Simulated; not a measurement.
# KTaO₃: electron bands

KTaO₃, cubic, space group Pm3̄m (No. 221), with a = 3.984 Å. The bands below were computed with r²SCAN (a plane-wave cutoff of 600 eV and 6 × 6 × 6 k-points). Dots are the computed points. Zero is the top of the valence band.

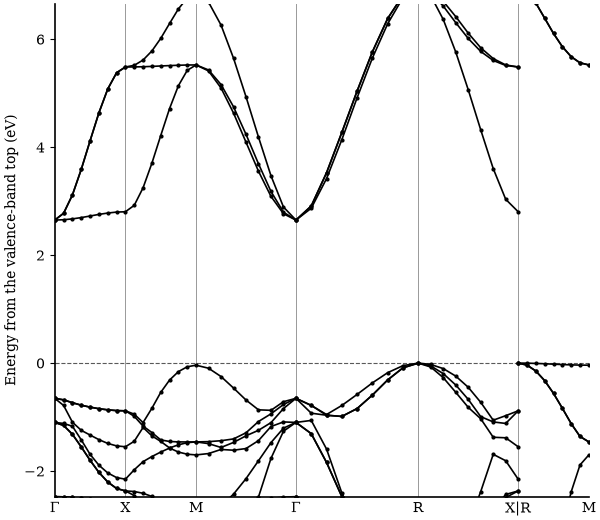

On the lines shown, the highest filled state is at R, the lowest empty one at Γ. The gap between them is 2.65 eV and indirect; the smallest vertical gap is 3.30 eV, at Γ. No spin–orbit coupling is included, which for Ta changes the bands noticeably.

| point | highest filled (eV) | lowest empty (eV) | difference (eV) |
| --- | --- | --- | --- |
| Γ | −0.65 | 2.65 | 3.30 |
| X | −0.88 | 2.80 | 3.69 |
| M | −0.04 | 5.52 | 5.56 |
| R | 0.00 | 6.98 | 6.98 |

Some of these levels lie outside the frame of the plot.

The run (SCF, dense-mesh levels and bands, from a saved state, r2SCAN, KTaO3, 5 atoms, k-mesh 6×6×6, cutoff 600 eV, dense mesh 12×12×12) took 4.4 s on 4 threads of Arm Neoverse V2, shared host. The earlier runs whose files it reads are not counted.
